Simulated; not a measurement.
# SiH4 (triplet): one geometry, many settings at scale of all distances = 1.106

What do other methods and options give for SiH4 (triplet) at this geometry, and how long do they take?

The runs use an electronic-structure code, Gaussian basis; the settings change from run to run.

14 further runs of the same task are left out: 12 that didn't finish, 2 set aside as unsound or not needed.

### 1 What is computed

The geometry derives from a PBE0/def2-TZVP stationary point (not a proven minimum). All distances are scaled together.

5 atoms, charge 0, spin multiplicity 3.

Atoms are counted from 1 here; the program's logs count them from 0.

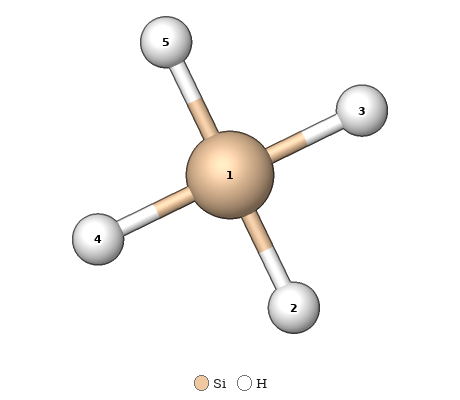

The structure; silicon light orange, hydrogen white; atoms are numbered from 1 in the order of the file.

Geometry (Å):

| atom | x (Å) | y (Å) | z (Å) |
| --- | --- | --- | --- |
| Si1 | 0.0000 | 0.0000 | 0.0000 |
| H2 | -0.0127 | 1.2001 | 1.1918 |
| H3 | -0.0182 | -1.1919 | 1.2000 |
| H4 | 0.0182 | 1.1919 | -1.2000 |
| H5 | 0.0127 | -1.2001 | -1.1918 |

### 2 HF/def2-SVP

Input file in.yaml:

```yaml
crystal:
  periodic: [false, false, false]
  atoms:
    - {symbol: Si, position_ang: [0.000000, 0.000000, 0.000000]}
    - {symbol: H, position_ang: [-0.012747, 1.200128, 1.191799]}
    - {symbol: H, position_ang: [-0.018246, -1.191861, 1.199996]}
    - {symbol: H, position_ang: [0.018246, 1.191861, -1.199996]}
    - {symbol: H, position_ang: [0.012747, -1.200128, -1.191799]}
basis:
  gaussian: {orbitals: def2-SVP, fitting: {mean_field: def2-universal-jkfit}}
magnetization: {spin_polarized: false, initial_magnetization: 2}
hamiltonian: {xc: hf}
output: {forces: true, orbitals: {seedname: orbitals}}
```

The run is started by

```
> dft run in.yaml --threads 1 --pin off --events-out ev --progress --plain --max-ram 2393MiB
```

The program printed:

```text
Functional definition: HF
  name "HF"
  cite "Fock, Z. Phys. 61, 126 (1930) doi:10.1007/BF01340294"
  parent pbe
  exchange = exact_x
  correlation = 0
200 factors; integrals over basis functions are off by at most 4.1e-1 eV
mean field evaluation 1: about -7916.2579 eV, gradient 7.3e0 eV
mean field evaluation 2: about -7916.5777 eV, gradient 1.8e0 eV
mean field evaluation 4: about -7916.5982 eV, gradient 5.9e-2 eV
mean field evaluation 8: about -7909.4910 eV, gradient 2.4e1 eV
mean field evaluation 16: about -7914.7384 eV, gradient 6.0e0 eV
mean field -7916.59821425 eV, -290.9296183105 hartree, gradient 3.1e-5 eV, S^2 2.000000; 0 other end points of the search recorded, 0 dependent functions left out
the calculation of the forces begins
reference -7916.59821425 eV, -290.9296183105 hartree; 10, 8 occupied and 28, 30 virtual orbitals, 200 factors
Total energy: -7916.59821425 eV, -290.9296183105 hartree
Atom 0 at     0.000000     0.000000     0.000000 Å, force    -0.000000     0.000000     0.000000 eV/Å
Atom 1 at    -0.012747     1.200128     1.191799 Å, force     0.014921    -1.404834    -1.395084 eV/Å
Atom 2 at    -0.018246    -1.191861     1.199996 Å, force     0.021358     1.395160    -1.404682 eV/Å
Atom 3 at     0.018246     1.191861    -1.199996 Å, force    -0.021358    -1.395160     1.404682 eV/Å
Atom 4 at     0.012747    -1.200128    -1.191799 Å, force    -0.014921     1.404834     1.395084 eV/Å
Dipole moment:     0.000000    -0.000000    -0.000000 e Å
```

It took 0.12 s on 1 thread of Arm Neoverse V1, shared host.

### 3 CCSD on UHF/6-31G

Edit in.yaml of step 2 so:

```diff
@@ -9,5 +9,5 @@
 basis:
-  gaussian: {orbitals: def2-SVP, fitting: {mean_field: def2-universal-jkfit}}
-magnetization: {spin_polarized: false, initial_magnetization: 2}
-hamiltonian: {xc: hf}
-output: {forces: true, orbitals: {seedname: orbitals}}
+  gaussian: {orbitals: 6-31G}
+magnetization: {spin_polarized: true, initial_magnetization: 2}
+correlation: {method: ccsd, electrons: outside_noble_gas, diis_vectors: 2}
+output: {forces: true}
```

Same command.

The program printed:

```text
Functional definition: HF
  name "HF"
  cite "Fock, Z. Phys. 61, 126 (1930) doi:10.1007/BF01340294"
  parent pbe
  exchange = exact_x
  correlation = 0
268 factors; integrals over basis functions are off by at most 2.1e-4 eV
mean field evaluation 1: about -7917.4713 eV, gradient 5.6e0 eV
mean field evaluation 2: about -7917.4731 eV, gradient 5.6e0 eV
mean field evaluation 4: about -7917.9040 eV, gradient 8.4e-1 eV
mean field evaluation 8: about -7917.9237 eV, gradient 4.3e-3 eV
mean field evaluation 16: about -7917.9167 eV, gradient 3.9e-1 eV
mean field evaluation 32: about -7915.5774 eV, gradient 7.9e-3 eV
mean field -7917.92367937 eV, -290.9783282554 hartree, gradient 1.4e-6 eV, S^2 2.044352; 1 other end points of the search recorded, 0 dependent functions left out
determinant -7917.92367937 eV, -290.9783282554 hartree, with singles and doubles -7920.58832987 eV, -291.0762523552 hartree
determinant -7915.57745125 eV, -290.8921059624 hartree, with singles and doubles -7917.92827391 eV, -290.9784971016 hartree
5 core orbitals not correlated: weight in the atoms' cores, before any rotation towards them, 1.000 or more for the frozen orbitals, at most 0.000 for the correlated occupied ones
reference -7917.92367937 eV, -290.9783282554 hartree; 5, 3 occupied and 11, 13 virtual orbitals, 268 factors
second order -1.69528783 eV of doubles, -0.00000000 eV of singles
cycle   1  -2.66502161 eV  change   -3.7e-4 eV  update   3.3e-4
cycle   2  -2.66544720 eV  change   -4.3e-4 eV  update   2.1e-4
cycle   3  -2.66549812 eV  change   -5.1e-5 eV  update   5.0e-5
cycle   4  -2.66549060 eV  change    7.5e-6 eV  update   1.6e-5
cycle   5  -2.66549565 eV  change   -5.0e-6 eV  update   6.7e-6
cycle   6  -2.66550024 eV  change   -4.6e-6 eV  update   2.5e-6
cycle   7  -2.66550430 eV  change   -4.1e-6 eV  update   1.3e-6
cycle   8  -2.66550576 eV  change   -1.5e-6 eV  update   5.6e-7
the calculation of the forces begins
Total energy: -7920.58918513 eV, -291.0762837854 hartree
Atom 0 at     0.000000     0.000000     0.000000 Å, force     0.000000     0.000000    -0.000000 eV/Å
Atom 1 at    -0.012747     1.200128     1.191799 Å, force     0.008355    -0.786594    -0.781134 eV/Å
Atom 2 at    -0.018246    -1.191861     1.199996 Å, force     0.011959     0.781176    -0.786507 eV/Å
Atom 3 at     0.018246     1.191861    -1.199996 Å, force    -0.011959    -0.781176     0.786507 eV/Å
Atom 4 at     0.012747    -1.200128    -1.191799 Å, force    -0.008355     0.786594     0.781134 eV/Å
Dipole moment:    -0.000000    -0.000000     0.000000 e Å
```

Wall time 0.42 s (1 thread of Arm Neoverse V1, shared host).

From the report: ⟨S²⟩ of the determinant 2.044 (pure triplet: 2.00); correlation -2.6655 eV; T1 0.018; largest double amplitude 0.09.

### 4 NEVPT4(SD)(6,4)/6-31G

Edit in.yaml of step 3 so:

```diff
@@ -10,4 +10,4 @@
   gaussian: {orbitals: 6-31G}
-magnetization: {spin_polarized: true, initial_magnetization: 2}
-correlation: {method: ccsd, electrons: outside_noble_gas, diis_vectors: 2}
-output: {forces: true}
+magnetization: {spin_polarized: false, initial_magnetization: 2}
+hamiltonian: {pseudopotentials: {relativity: none}}
+correlation: {method: fic_nevpt4_sd, electrons: outside_noble_gas, active_space: {window: {electrons: 6, orbitals: 4}}}
```

Same command.

The program printed:

```text
Functional definition: HF
  name "HF"
  cite "Fock, Z. Phys. 61, 126 (1930) doi:10.1007/BF01340294"
  parent pbe
  exchange = exact_x
  correlation = 0
268 factors; integrals over basis functions are off by at most 2.1e-4 eV
mean field evaluation 1: about -7917.3932 eV, gradient 6.7e0 eV
mean field evaluation 2: about -7917.3944 eV, gradient 6.7e0 eV
mean field evaluation 4: about -7917.6901 eV, gradient 3.4e-1 eV
mean field evaluation 8: about -7917.6912 eV, gradient 8.2e-7 eV
mean field -7917.69120682 eV, -290.9697850469 hartree, gradient 5.3e-7 eV, S^2 2.000000; 0 other end points of the search recorded, 0 dependent functions left out
reference -7917.69120682 eV, -290.9697850469 hartree; 10, 8 occupied and 11, 13 virtual orbitals, 268 factors
state -7917.69120682 eV, -290.9697850469 hartree
state -7917.69120682 eV, -290.9697850469 hartree; corrected -7920.50306629 eV, -291.0731189763 hartree
WARN: 2 active orbitals are nearly empty or full. The corrections depend on them more than the energy does, and are more stable in an active space without them
Total energy: -7920.50306629 eV, -291.0731189763 hartree
```

Run time: 0.39 s. Hardware: 1 thread of Arm Neoverse V1, shared host.

From the report: 2 determinants; active occupations 2.00, 2.00, 1.00, 1.00. The report marks this result as in doubt.

### 5 CCSD(T) on ROHF/def2-SVP

Edit in.yaml of step 4 so:

```diff
@@ -9,5 +9,5 @@
 basis:
-  gaussian: {orbitals: 6-31G}
+  gaussian: {orbitals: def2-SVP}
 magnetization: {spin_polarized: false, initial_magnetization: 2}
-hamiltonian: {pseudopotentials: {relativity: none}}
-correlation: {method: fic_nevpt4_sd, electrons: outside_noble_gas, active_space: {window: {electrons: 6, orbitals: 4}}}
+correlation: {method: ccsd_t, electrons: all}
+output: {forces: true}
```

The command is unchanged.

The program printed:

```text
Functional definition: HF
  name "HF"
  cite "Fock, Z. Phys. 61, 126 (1930) doi:10.1007/BF01340294"
  parent pbe
  exchange = exact_x
  correlation = 0
378 factors; integrals over basis functions are off by at most 1.4e-3 eV
mean field evaluation 1: about -7916.2559 eV, gradient 7.3e0 eV
mean field evaluation 2: about -7916.2565 eV, gradient 7.3e0 eV
mean field evaluation 4: about -7916.5957 eV, gradient 4.0e-1 eV
mean field evaluation 8: about -7916.5965 eV, gradient 2.4e-6 eV
mean field evaluation 16: about -7916.3781 eV, gradient 3.3e0 eV
mean field evaluation 32: about -7913.0462 eV, gradient 2.9e-1 eV
mean field evaluation 64: about -7913.0470 eV, gradient 9.7e-2 eV
mean field -7916.59648790 eV, -290.9295548686 hartree, gradient 2.4e-6 eV, S^2 2.000000; 3 other end points of the search recorded, 0 dependent functions left out
determinant -7916.59648790 eV, -290.9295548686 hartree, with singles and doubles -7921.20696436 eV, -291.0989867535 hartree
determinant -7914.04754949 eV, -290.8358831098 hartree, with singles and doubles -7918.92467311 eV, -291.0151140969 hartree
reference -7916.59648790 eV, -290.9295548686 hartree; 10, 8 occupied and 28, 30 virtual orbitals, 378 factors
second order -3.59372695 eV of doubles, -0.11077333 eV of singles
cycle   1  -4.61049390 eV  change   -1.7e-5 eV  update   2.5e-4
cycle   2  -4.61054444 eV  change   -5.1e-5 eV  update   1.4e-4
cycle   3  -4.61055219 eV  change   -7.8e-6 eV  update   4.5e-5
cycle   4  -4.61055438 eV  change   -2.2e-6 eV  update   1.7e-5
cycle   5  -4.61057102 eV  change   -1.7e-5 eV  update   3.5e-6
cycle   6  -4.61057463 eV  change   -3.6e-6 eV  update   7.0e-7
perturbative correction -0.14545289 eV, -0.0053452952 hartree
the calculation of the forces begins
mean field evaluation 96: about -7916.5960 eV, gradient 3.8e-3 eV
Total energy: -7921.35251543 eV, -291.1043356564 hartree
Atom 0 at     0.000000     0.000000     0.000000 Å, force     0.000000     0.000000    -0.000000 eV/Å
Atom 1 at    -0.012747     1.200128     1.191799 Å, force     0.012928    -1.217172    -1.208724 eV/Å
Atom 2 at    -0.018246    -1.191861     1.199996 Å, force     0.018505     1.208788    -1.217038 eV/Å
Atom 3 at     0.018246     1.191861    -1.199996 Å, force    -0.018505    -1.208788     1.217038 eV/Å
Atom 4 at     0.012747    -1.200128    -1.191799 Å, force    -0.012928     1.217172     1.208724 eV/Å
Dipole moment:    -0.000000    -0.000000     0.000000 e Å
```

Wall time 4.8 s (1 thread of Arm Neoverse V1, shared host).

From the report: correlation -4.7560 eV; T1 0.014; largest double amplitude 0.08.

### 6 CCSDTQ on ROHF/STO-3G

Edit in.yaml of step 5 so:

```diff
@@ -9,5 +9,5 @@
 basis:
-  gaussian: {orbitals: def2-SVP}
+  gaussian: {orbitals: STO-3G}
 magnetization: {spin_polarized: false, initial_magnetization: 2}
-correlation: {method: ccsd_t, electrons: all}
-output: {forces: true}
+correlation: {method: ccsdtq, electrons: valence}
+accuracy: high
```

The command is unchanged.

The program printed:

```text
Functional definition: HF
  name "HF"
  cite "Fock, Z. Phys. 61, 126 (1930) doi:10.1007/BF01340294"
  parent pbe
  exchange = exact_x
  correlation = 0
204 factors; integrals over basis functions are off by at most 9.6e-9 eV
mean field evaluation 1: about -7825.0939 eV, gradient 5.5e0 eV
mean field evaluation 2: about -7825.1019 eV, gradient 5.4e0 eV
mean field evaluation 4: about -7825.2811 eV, gradient 1.2e-1 eV
mean field evaluation 8: about -7825.2810 eV, gradient 7.0e-6 eV
mean field evaluation 16: about -7822.1693 eV, gradient 1.0e0 eV
mean field -7825.28096182 eV, -287.5737711810 hartree, gradient 2.2e-8 eV, S^2 2.000000; 1 other end points of the search recorded, 0 dependent functions left out
mean field evaluation 32: about -7825.1304 eV, gradient 5.0e0 eV
determinant -7825.28096182 eV, -287.5737711810 hartree, with singles and doubles -7828.22028484 eV, -287.6817893094 hartree
determinant -7822.16512963 eV, -287.4592664599 hartree, with singles and doubles -7825.44665104 eV, -287.5798601475 hartree
5 core orbitals not correlated: weight in the atoms' cores, before any rotation towards them, 0.999 or more for the frozen orbitals, at most 0.000 for the correlated occupied ones
reference -7825.28096182 eV, -287.5737711810 hartree; 5, 3 occupied and 3, 5 virtual orbitals, 204 factors
second order -1.61288113 eV of doubles, -0.11354887 eV of singles
cycle   1  -2.41549959 eV  change   -6.8e-1 eV  update   9.1e-2
cycle   2  -2.95993197 eV  change   -5.4e-1 eV  update   4.6e-2
cycle   3  -3.01043299 eV  change   -5.1e-2 eV  update   1.2e-2
cycle   4  -3.03105198 eV  change   -2.1e-2 eV  update   3.2e-3
cycle   5  -3.02494277 eV  change    6.1e-3 eV  update   1.3e-3
cycle   6  -3.02307691 eV  change    1.9e-3 eV  update   5.0e-4
cycle   7  -3.02436682 eV  change   -1.3e-3 eV  update   1.7e-4
cycle   8  -3.02411804 eV  change    2.5e-4 eV  update   4.9e-5
cycle   9  -3.02420704 eV  change   -8.9e-5 eV  update   1.5e-5
cycle  10  -3.02418226 eV  change    2.5e-5 eV  update   5.4e-6
cycle  11  -3.02418441 eV  change   -2.1e-6 eV  update   1.6e-6
cycle  12  -3.02418499 eV  change   -5.8e-7 eV  update   5.2e-7
cycle  13  -3.02418445 eV  change    5.4e-7 eV  update   1.9e-7
cycle  14  -3.02418445 eV  change   -5.5e-9 eV  update   5.9e-8
cycle  15  -3.02418458 eV  change   -1.3e-7 eV  update   3.5e-8
cycle  16  -3.02418459 eV  change   -1.0e-8 eV  update   2.2e-8
cycle  17  -3.02418460 eV  change   -8.4e-9 eV  update   1.2e-8
cycle  18  -3.02418460 eV  change    7.5e-9 eV  update   5.1e-9
cycle  19  -3.02418459 eV  change    1.2e-9 eV  update   1.8e-9
cycle  20  -3.02418459 eV  change  -6.7e-10 eV  update  6.1e-10
Total energy: -7828.30514642 eV, -287.6849079150 hartree
```

It took 17 s on 1 thread of Arm Neoverse V1, shared host.

From the report: correlation -3.0242 eV; T1 0.019; largest double amplitude 0.13.

### 7 All runs side by side

Where basis and cores are those of an earlier FCI/6-31G run (-7920.6650 eV), and the state is the same kind, the miss against it is given. † marks a result that the program doubts.

| level | correlated | functions | energy (eV) | from FCI (meV) | time |
| --- | --- | --- | --- | --- | --- |
| HF/def2-SVP |  | 38 | -7916.5982 |  | 0.12 s |
| CCSD on UHF/6-31G | outside noble gas | 21 | -7920.5892 | 75.8 | 0.42 s |
| NEVPT4(SD)(6,4)/6-31G † | outside noble gas | 21 | -7920.5031 |  | 0.39 s |
| CCSD(T) on ROHF/def2-SVP | all | 38 | -7921.3525 |  | 4.8 s |
| CCSDTQ on ROHF/STO-3G | valence | 13 | -7828.3051 |  | 17 s |

### 8 Results

| quantity | value |
| --- | --- |
| runs | 5 |
| quickest | HF/def2-SVP, 0.12 s |
| slowest | CCSDTQ on ROHF/STO-3G, 17 s |

**Reading.** Total energies in different bases, with other cores or another treatment of relativity can't be set against each other. CCSDTQ on ROHF/STO-3G took 138 times as long as HF/def2-SVP; the jobs differ in more than the method.
